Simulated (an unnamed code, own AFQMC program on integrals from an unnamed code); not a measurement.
# BGeH (triplet): quantum Monte Carlo beside coupled cluster at angle Ge1–B2–H3 = 104.4°, cc-pVDZ, part 2 of 2

unnamed code, Gaussian basis, and an in-house AFQMC program on its integrals; all values are calculated; cc-pVDZ, frozen cores. Earlier steps stand in the parts before.

## (13) Phaseless AFQMC, first-order trial on UHF (settings varied)

It reads the integrals that the CCSD(T) run on this determinant wrote.

Command:

```bash
afqmc ham --method phaseless --trial mp1 --walkers 40 --populations 1 --least-time 40 --time-step 0.05 --steps-per-block 25 --equilibration-blocks 24 --max-blocks 320 --target-error 0.00068 --factor-cut 0.0001 --start spin_pure --seed 6479 --taylor-order 2
```

Standard output:

```text
orbitals 31  electrons 5 3  factors 197 of 506
reference energy -2100.48946258 Eh
CCSD correlation -0.15242692 Eh in 18 cycles, weight of the determinant in the CISD state 0.8330
energy of the start -2100.612770 Eh
 block  time / (1/Eh)  mean weight  energy / Eh
     1     1.250  1.0356  -2100.641260
     2     2.500  1.0054  -2100.643987
     3     3.750  1.0000  -2100.648041
     4     5.000  1.0107  -2100.651786
     5     6.250  1.0172  -2100.652179
     6     7.500  0.9945  -2100.652559
     7     8.750  0.9672  -2100.649335
     8    10.000  1.0071  -2100.654631
     9    11.250  1.0044  -2100.657733
    10    12.500  0.9960  -2100.664942
    11    13.750  1.0065  -2100.659608
    13    16.250  1.0043  -2100.650568
    15    18.750  0.9966  -2100.661183
    17    21.250  1.0042  -2100.651686
    19    23.750  1.0120  -2100.647764
    21    26.250  0.9961  -2100.653944
    23    28.750  1.0044  -2100.650460
    25    31.250  0.9906  -2100.657269
    27    33.750  0.9914  -2100.648931
    29    36.250  0.9979  -2100.656757
    31    38.750  0.9839  -2100.649275
    33    41.250  0.9763  -2100.648557
    35    43.750  1.0253  -2100.638529
    37    46.250  0.9917  -2100.652055
    39    48.750  1.0062  -2100.655235
    41    51.250  0.9792  -2100.642395
    43    53.750  1.0050  -2100.647813
    45    56.250  0.9990  -2100.649168
    47    58.750  1.0012  -2100.652119
    49    61.250  1.0110  -2100.653497
    51    63.750  0.9908  -2100.649781
    53    66.250  1.0119  -2100.650582
    55    68.750  1.0106  -2100.647283
    57    71.250  0.9831  -2100.652523
    59    73.750  1.0112  -2100.646527
    61    76.250  1.0057  -2100.651152
    63    78.750  1.0213  -2100.649091
    65    81.250  0.9975  -2100.657961
    67    83.750  1.0029  -2100.653868
    69    86.250  1.0156  -2100.651830
    71    88.750  1.0091  -2100.650164
    73    91.250  1.0084  -2100.644662
    75    93.750  1.0227  -2100.658940
    77    96.250  1.0173  -2100.659499
    79    98.750  0.9961  -2100.656622
    81   101.250  1.0155  -2100.642719
    83   103.750  0.9850  -2100.652182
    85   106.250  0.9995  -2100.653965
    87   108.750  0.9836  -2100.641660
    89   111.250  1.0008  -2100.650542
    91   113.750  0.9949  -2100.645841
    93   116.250  0.9917  -2100.645099
    95   118.750  1.0071  -2100.652059
    97   121.250  0.9866  -2100.642117
    99   123.750  1.0107  -2100.644479
   101   126.250  0.9912  -2100.654707
   103   128.750  1.0225  -2100.655377
   105   131.250  1.0134  -2100.646042
   107   133.750  0.9768  -2100.642668
   109   136.250  0.9978  -2100.649804
   111   138.750  1.0011  -2100.649443
   113   141.250  0.9961  -2100.661756
blocks merged  error / Eh  count
     1  0.000542  90
     2  0.000631  45
     4  0.000674  22
     8  0.000659  11
energy -2100.650444 +/- 0.000674 Eh
```

Energy -57161.6106 ± 0.0183 eV. Caveats: constraint bias not in the error.

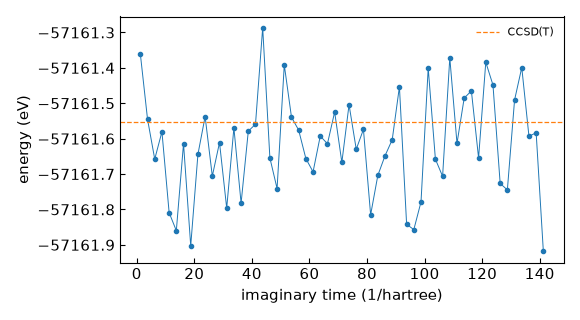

Block energies along the walk.

## (14) CCSD(T) on ROHF

The input, in.yaml:

```yaml
crystal:
  periodic: [false, false, false]
  atoms:
    - {symbol: Ge, position_ang: [0.157725, 0.000000, 0.225753]}
    - {symbol: B, position_ang: [-1.031512, 0.000000, -1.307402]}
    - {symbol: H, position_ang: [-0.303060, 0.000000, -2.246517]}
basis:
  gaussian: {orbitals: cc-pVDZ}
magnetization: {spin_polarized: false, initial_magnetization: 2}
correlation: {method: ccsd_t, electrons: outside_noble_gas, hamiltonian_folder: ham}
```

Command:

```bash
dft run in.yaml --threads 1 --pin off --events-out ev --progress --plain --max-ram 1382MiB
```

Standard output (excerpt; [...] marks lines left out):

```text
Functional definition: HF
  name "HF"
  cite "Fock, Z. Phys. 61, 126 (1930) doi:10.1007/BF01340294"
  parent pbe
[...]
506 factors; integrals over basis functions are off by at most 7.1e-4 eV
[...]
mean field -57156.98195289 eV, -2100.4803443749 hartree, gradient 6.4e-6 eV, S^2 2.000000; 8 other end points of the search recorded, 0 dependent functions left out
[...]
reference -57156.98195289 eV, -2100.4803443749 hartree; 5, 3 occupied and 26, 28 virtual orbitals, 506 factors
second order -3.32175712 eV of doubles, -0.07394507 eV of singles
cycle   1  -4.37733850 eV  change   -2.2e-3 eV  update   5.5e-3
[...]
cycle  11  -4.39027301 eV  change   -6.4e-6 eV  update   7.1e-6
perturbative correction -0.18011132 eV, -0.0066189691 hartree
Total energy: -57161.55233722 eV, -2100.6483029011 hartree
```

It took 2.6 s on 1 thread of Intel Xeon 6975P-C (Granite Rapids), shared host.

From the report: correlation -4.5704 eV; T1 0.085; largest double amplitude 0.10.

This run also writes the integrals to the folder ham.

## (15) CCSDT(Q) on ROHF

Changes to in.yaml since step 14:

```diff
@@ -9,2 +9,2 @@
 magnetization: {spin_polarized: false, initial_magnetization: 2}
-correlation: {method: ccsd_t, electrons: outside_noble_gas, hamiltonian_folder: ham}
+correlation: {method: ccsdt_q, electrons: outside_noble_gas}
```

Same command.

Standard output (excerpt; [...] marks lines left out):

```text
Functional definition: HF
  name "HF"
  cite "Fock, Z. Phys. 61, 126 (1930) doi:10.1007/BF01340294"
  parent pbe
[...]
886 factors; integrals over basis functions are off by at most 1.5e-7 eV
[...]
mean field -57156.98199831 eV, -2100.4803460439 hartree, gradient 7.1e-6 eV, S^2 2.000000; 8 other end points of the search recorded, 0 dependent functions left out
[...]
reference -57156.98199831 eV, -2100.4803460439 hartree; 5, 3 occupied and 26, 28 virtual orbitals, 886 factors
second order -3.32176775 eV of doubles, -0.07394505 eV of singles
cycle   1  -3.97898248 eV  change   -5.8e-1 eV  update   9.2e-2
[...]
cycle  23  -4.62578511 eV  change   -5.0e-7 eV  update   9.5e-7
perturbative correction -0.01426301 eV, -0.0005241559 hartree
Total energy: -57161.62204643 eV, -2100.6508646672 hartree
```

Run time: 9 s. Hardware: 1 thread of Intel Xeon 6975P-C (Granite Rapids), shared host; peak memory 0.25 GiB.

From the report: correlation -4.6400 eV; T1 0.096; largest double amplitude 0.14.

## (16) Phaseless AFQMC, CISD trial on ROHF

It reads the integrals that the CCSD(T) run on this determinant wrote.

Command:

```bash
afqmc ham --method phaseless --trial cisd --walkers 60 --populations 1 --least-time 40 --time-step 0.005 --steps-per-block 50 --equilibration-blocks 28 --max-blocks 300 --target-error 0.00034 --factor-cut 1e-05 --start spin_pure --seed 1996 --release-times 0.24,0.51,0.99,1.62,2.4 --release-step 0.03 --release-every 4 --taylor-order 6
```

Standard output:

```text
orbitals 31  electrons 5 3  factors 243 of 506
reference energy -2100.48034437 Eh
CCSD correlation -0.16133939 Eh in 17 cycles, weight of the determinant in the CISD state 0.7863
energy of the start -2100.641682 Eh
 block  time / (1/Eh)  mean weight  energy / Eh
     1     0.250  0.9999  -2100.640133
     2     0.500  1.0026  -2100.640416
     3     0.750  0.9980  -2100.642140
     4     1.000  1.0013  -2100.643208
     5     1.250  1.0008  -2100.642775
     6     1.500  1.0014  -2100.645793
     7     1.750  1.0008  -2100.647502
     8     2.000  1.0002  -2100.647776
     9     2.250  0.9997  -2100.647554
    10     2.500  0.9998  -2100.648041
    17     4.250  1.0019  -2100.654623
    25     6.250  0.9989  -2100.649641
    33     8.250  0.9994  -2100.651111
    41    10.250  0.9997  -2100.651588
    49    12.250  0.9989  -2100.646438
    57    14.250  0.9980  -2100.644984
    65    16.250  1.0001  -2100.651155
    73    18.250  0.9996  -2100.646397
    81    20.250  0.9994  -2100.653602
    89    22.250  1.0017  -2100.649275
    97    24.250  1.0027  -2100.646450
   105    26.250  1.0003  -2100.646934
   113    28.250  1.0005  -2100.655553
   121    30.250  0.9994  -2100.650404
   129    32.250  1.0008  -2100.654876
   137    34.250  0.9995  -2100.649158
   145    36.250  0.9997  -2100.644276
   153    38.250  1.0018  -2100.644445
   161    40.250  1.0017  -2100.651345
   169    42.250  0.9988  -2100.653192
   177    44.250  0.9994  -2100.651129
   185    46.250  0.9996  -2100.646699
   193    48.250  1.0003  -2100.645322
   201    50.250  0.9993  -2100.654445
   209    52.250  1.0007  -2100.644431
   217    54.250  0.9997  -2100.648552
   225    56.250  0.9998  -2100.649254
   233    58.250  0.9991  -2100.646610
   241    60.250  0.9999  -2100.649206
   249    62.250  0.9990  -2100.644863
   257    64.250  1.0004  -2100.648764
   265    66.250  1.0034  -2100.656847
   273    68.250  1.0006  -2100.647397
   281    70.250  0.9993  -2100.648065
   289    72.250  1.0004  -2100.650725
   297    74.250  1.0007  -2100.649272
   305    76.250  1.0008  -2100.650235
   313    78.250  1.0010  -2100.645975
   321    80.250  0.9997  -2100.654273
blocks merged  error / Eh  count
     1  0.000218  300
     2  0.000272  150
     4  0.000319  75
     8  0.000353  37
    16  0.000358  18
    32  0.000405  9
released: time / (1/Eh)  energy / Eh  error  mean overlap
  0.24  -2100.650120  0.000541  0.9977
  0.51  -2100.650384  0.000595  0.9945
  0.99  -2100.650052  0.000561  0.9970
  1.62  -2100.649829  0.000500  1.0065
  2.40  -2100.650247  0.000563  1.0041
energy -2100.649593 +/- 0.000358 Eh
```

Energy -57161.5874 ± 0.0097 eV. Caveats: constraint bias not in the error.

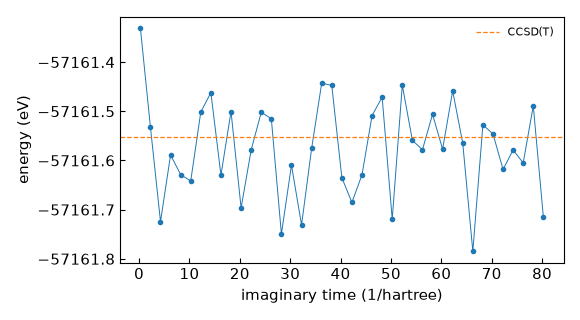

Block energies along the walk.

## (17) Phaseless AFQMC, single-determinant trial on ROHF

It reads the integrals that the CCSD(T) run on this determinant wrote.

Command:

```bash
afqmc ham --method phaseless --trial hf --walkers 120 --populations 1 --least-time 40 --time-step 0.005 --steps-per-block 20 --equilibration-blocks 112 --max-blocks 600 --target-error 0.00102 --factor-cut 1e-05 --start spin_pure --seed 4 --taylor-order 6
```

Standard output:

```text
orbitals 31  electrons 5 3  factors 243 of 506
reference energy -2100.48034437 Eh
CCSD correlation -0.16133939 Eh in 17 cycles, weight of the determinant in the CISD state 0.7863
energy of the start -2100.480357 Eh
 block  time / (1/Eh)  mean weight  energy / Eh
     1     0.100  1.0003  -2100.502782
     2     0.200  1.0015  -2100.520061
     3     0.300  1.0008  -2100.538754
     4     0.400  1.0011  -2100.548581
     5     0.500  1.0020  -2100.560567
     6     0.600  1.0013  -2100.572173
     7     0.700  1.0002  -2100.582623
     8     0.800  1.0007  -2100.588444
     9     0.900  1.0004  -2100.594753
    10     1.000  1.0007  -2100.592082
    18     1.800  1.0004  -2100.633672
    35     3.500  1.0003  -2100.640098
    52     5.200  0.9993  -2100.633313
    69     6.900  1.0006  -2100.628260
    86     8.600  0.9996  -2100.639589
   103    10.300  1.0018  -2100.670538
   120    12.000  1.0008  -2100.646874
   137    13.700  0.9992  -2100.660515
   154    15.400  1.0008  -2100.647883
   171    17.100  0.9995  -2100.652355
   188    18.800  0.9987  -2100.634521
   205    20.500  1.0002  -2100.653683
   222    22.200  0.9997  -2100.644005
   239    23.900  0.9995  -2100.643398
   256    25.600  0.9986  -2100.668384
   273    27.300  0.9995  -2100.649069
   290    29.000  1.0001  -2100.628191
   307    30.700  0.9991  -2100.646863
   324    32.400  1.0002  -2100.662689
   341    34.100  1.0010  -2100.627036
   358    35.800  1.0001  -2100.636677
   375    37.500  1.0004  -2100.634023
   392    39.200  1.0009  -2100.648530
   409    40.900  0.9997  -2100.648927
   426    42.600  1.0014  -2100.662824
   443    44.300  1.0001  -2100.637913
   460    46.000  0.9998  -2100.654670
   477    47.700  1.0006  -2100.634922
   494    49.400  1.0016  -2100.635012
   511    51.100  1.0006  -2100.640936
   528    52.800  1.0014  -2100.669164
   545    54.500  1.0003  -2100.650597
   562    56.200  0.9994  -2100.637424
   579    57.900  1.0009  -2100.652089
   596    59.600  1.0006  -2100.652289
   613    61.300  0.9985  -2100.641826
   630    63.000  0.9998  -2100.645409
   647    64.700  0.9988  -2100.644810
   664    66.400  1.0000  -2100.659802
   681    68.100  1.0013  -2100.683652
   698    69.800  1.0022  -2100.663632
blocks merged  error / Eh  count
     1  0.000481  600
     2  0.000651  300
     4  0.000862  150
     8  0.001101  75
    16  0.001272  37
    32  0.001483  18
    64  0.001614  9
energy -2100.646360 +/- 0.001483 Eh
```

Energy -57161.4995 ± 0.0404 eV. Caveats: constraint bias not in the error.

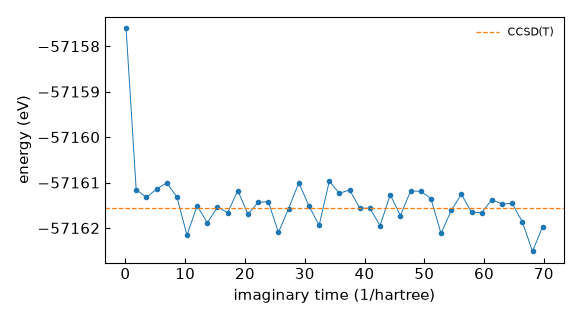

Block energies along the walk.

## (18) Free-projection AFQMC, CISD trial on ROHF

It reads the integrals that the CCSD(T) run on this determinant wrote.

Command:

```bash
afqmc ham --method free --trial cisd --walkers 60 --time-step 0.03 --max-blocks 80 --target-error 0.00034 --factor-cut 1e-05 --seed 4734 --times 0,0.3,0.6,1.2,1.8,2.4,3.6,4.8,6 --taylor-order 8
```

Standard output:

```text
orbitals 31  electrons 5 3  factors 243 of 506
reference energy -2100.48034437 Eh
CCSD correlation -0.16133939 Eh in 17 cycles, weight of the determinant in the CISD state 0.7863
repeat  energy at the last time / Eh  error
    10  -2100.648168  0.002004
    20  -2100.650406  0.001405
    30  -2100.651180  0.001075
    40  -2100.650817  0.000865
    50  -2100.650324  0.000847
    60  -2100.650218  0.000762
    70  -2100.650612  0.000714
    80  -2100.650923  0.000694
time / (1/Eh)  energy / Eh  error  mean overlap
  0.00  -2100.641561  0.000132  1.2709
  0.30  -2100.645100  0.000200  1.2682
  0.60  -2100.647305  0.000218  1.2576
  1.20  -2100.649153  0.000283  1.2503
  1.80  -2100.649701  0.000320  1.2601
  2.40  -2100.649919  0.000335  1.2607
  3.60  -2100.650412  0.000397  1.2618
  4.80  -2100.650468  0.000647  1.2482
  6.00  -2100.650923  0.000694  1.2436
energy -2100.650923 +/- 0.000694 Eh
```

Energy -57161.6236 ± 0.0189 eV. Caveats: remainder of the start not in the error; error above the target.

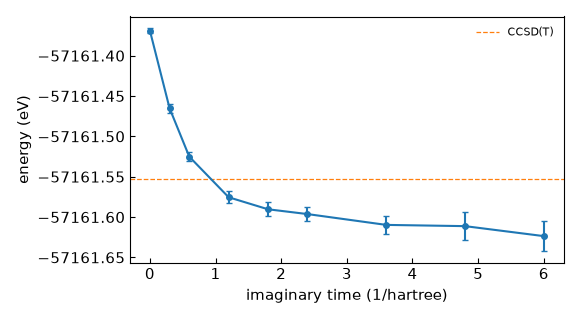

Energy against projection time, with error bars.

## (19) Phaseless AFQMC, first-order trial on ROHF (settings varied)

It reads the integrals that the CCSD(T) run on this determinant wrote.

Command:

```bash
afqmc ham --method phaseless --trial mp1 --walkers 40 --populations 1 --least-time 40 --time-step 0.05 --steps-per-block 25 --equilibration-blocks 24 --max-blocks 320 --target-error 0.00068 --factor-cut 0.0001 --start spin_pure --seed 6479 --taylor-order 2
```

Standard output:

```text
orbitals 31  electrons 5 3  factors 197 of 506
reference energy -2100.48034437 Eh
CCSD correlation -0.16133801 Eh in 17 cycles, weight of the determinant in the CISD state 0.7863
energy of the start -2100.602425 Eh
 block  time / (1/Eh)  mean weight  energy / Eh
     1     1.250  1.0363  -2100.633806
     2     2.500  1.0061  -2100.636528
     3     3.750  1.0008  -2100.643023
     4     5.000  1.0122  -2100.647481
     5     6.250  1.0194  -2100.645964
     6     7.500  1.0025  -2100.653701
     7     8.750  0.9923  -2100.653190
     8    10.000  1.0004  -2100.653258
     9    11.250  1.0114  -2100.655291
    10    12.500  1.0070  -2100.660829
    17    21.250  1.0032  -2100.644115
    25    31.250  0.9835  -2100.652703
    33    41.250  0.9831  -2100.650624
    41    51.250  0.9860  -2100.643438
    49    61.250  1.0167  -2100.665792
    57    71.250  0.9766  -2100.649090
    65    81.250  0.9877  -2100.663074
    73    91.250  1.0087  -2100.646203
    81   101.250  1.0208  -2100.648415
    89   111.250  1.0181  -2100.655746
    97   121.250  0.9973  -2100.635883
   105   131.250  1.0075  -2100.648421
   113   141.250  0.9897  -2100.650468
   121   151.250  1.0012  -2100.652072
   129   161.250  0.9946  -2100.646779
   137   171.250  1.0105  -2100.649180
   145   181.250  1.0051  -2100.661327
   153   191.250  1.0109  -2100.650934
   161   201.250  1.0045  -2100.651104
   169   211.250  0.9942  -2100.654818
   177   221.250  0.9922  -2100.653826
   185   231.250  0.9876  -2100.656793
   193   241.250  0.9921  -2100.653896
   201   251.250  1.0057  -2100.658936
   209   261.250  1.0036  -2100.650056
   217   271.250  1.0128  -2100.655953
   225   281.250  0.9924  -2100.650089
   233   291.250  1.0092  -2100.658940
   241   301.250  0.9943  -2100.651750
   249   311.250  0.9759  -2100.665238
   257   321.250  0.9920  -2100.673274
   265   331.250  0.9901  -2100.650682
   273   341.250  1.0042  -2100.649099
   281   351.250  1.0061  -2100.659575
   289   361.250  0.9897  -2100.654931
   297   371.250  0.9881  -2100.642277
   305   381.250  0.9775  -2100.650954
   313   391.250  1.0054  -2100.654378
   321   401.250  1.0144  -2100.648582
blocks merged  error / Eh  count
     1  0.000405  300
     2  0.000483  150
     4  0.000543  75
     8  0.000560  37
    16  0.000662  18
    32  0.000708  9
energy -2100.651876 +/- 0.000662 Eh
```

Energy -57161.6496 ± 0.0180 eV. Caveats: constraint bias not in the error.

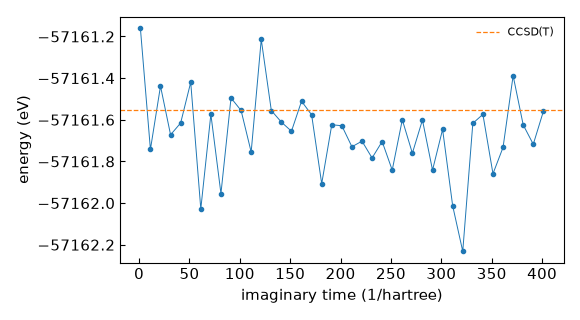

Block energies along the walk.

## (20) AFQMC on the ladder

On the UHF determinant, counted from CCSDT(Q) (a yardstick, not exact):

```
                                                             level  energy (eV)  from CCSDT(Q) (meV)  statistical error (meV)
                                                                HF  -57157.2301              +4396.3                                  
                                                               MP2  -57160.3993              +1227.0                                  
                                                              CCSD  -57161.3779               +248.5                                  
                                                           CCSD(T)  -57161.5527                +73.7                                  
                                                          CCSDT(Q)  -57161.6263                  0.0                                  
               Phaseless AFQMC, CISD trial, step 0.005, 60 walkers  -57161.5908                +35.6                      8.9
Phaseless AFQMC, single-determinant trial, step 0.005, 120 walkers  -57161.5558                +70.6                     34.7
          Free-projection AFQMC, CISD trial, step 0.03, 60 walkers  -57161.6243                 +2.0                     13.7
```

On the ROHF determinant, counted from CCSDT(Q) (a yardstick, not exact):

```
                                                             level  energy (eV)  from CCSDT(Q) (meV)  statistical error (meV)
                                                                HF  -57156.9820              +4640.1                                  
                                                               MP2  -57160.3777              +1244.4                                  
                                                              CCSD  -57161.3722               +249.8                                  
                                                           CCSD(T)  -57161.5523                +69.7                                  
                                                          CCSDT(Q)  -57161.6220                  0.0                                  
               Phaseless AFQMC, CISD trial, step 0.005, 60 walkers  -57161.5874                +34.6                      9.7
Phaseless AFQMC, single-determinant trial, step 0.005, 120 walkers  -57161.4995               +122.6                     40.4
          Free-projection AFQMC, CISD trial, step 0.03, 60 walkers  -57161.6236                 -1.6                     18.9
```

The functionals' totals stand on their own zeros and serve differences with other points: PBE -57196.412 eV; r2SCAN -57205.321 eV; PBE0 -57197.944 eV; B3LYP -57207.481 eV; wB97M-V -57202.469 eV; B2PLYP -57193.798 eV.

## (21) Outcome

The summary covers parts 1 to 2.

```
                                                       quantity              value
                                   CCSD(T) on UHF from CCSDT(Q)          +73.7 meV
               Phaseless AFQMC, CISD trial on UHF from CCSDT(Q)    +35.6 ± 8.9 meV
 Phaseless AFQMC, single-determinant trial on UHF from CCSDT(Q)   +70.6 ± 34.7 meV
         Free-projection AFQMC, CISD trial on UHF from CCSDT(Q)    +2.0 ± 13.7 meV
                                  CCSD(T) on ROHF from CCSDT(Q)          +69.7 meV
              Phaseless AFQMC, CISD trial on ROHF from CCSDT(Q)    +34.6 ± 9.7 meV
Phaseless AFQMC, single-determinant trial on ROHF from CCSDT(Q)  +122.6 ± 40.4 meV
        Free-projection AFQMC, CISD trial on ROHF from CCSDT(Q)    -1.6 ± 18.9 meV
```

What this shows: On UHF the phaseless walk with the CISD trial lies +35.6 meV from CCSDT(Q), 4 times its error bar. Free projection has no constraint; at the last time it gives +2.0 ± 13.7 meV, and from a start that isn't spin pure other spins can mix in. On ROHF the phaseless walk with the CISD trial lies +34.6 meV from CCSDT(Q), 4 times its error bar. Free projection has no constraint; at the last time it gives -1.6 ± 18.9 meV. Error bars are statistical and leave out the constraint, the time step and what remains of the start.
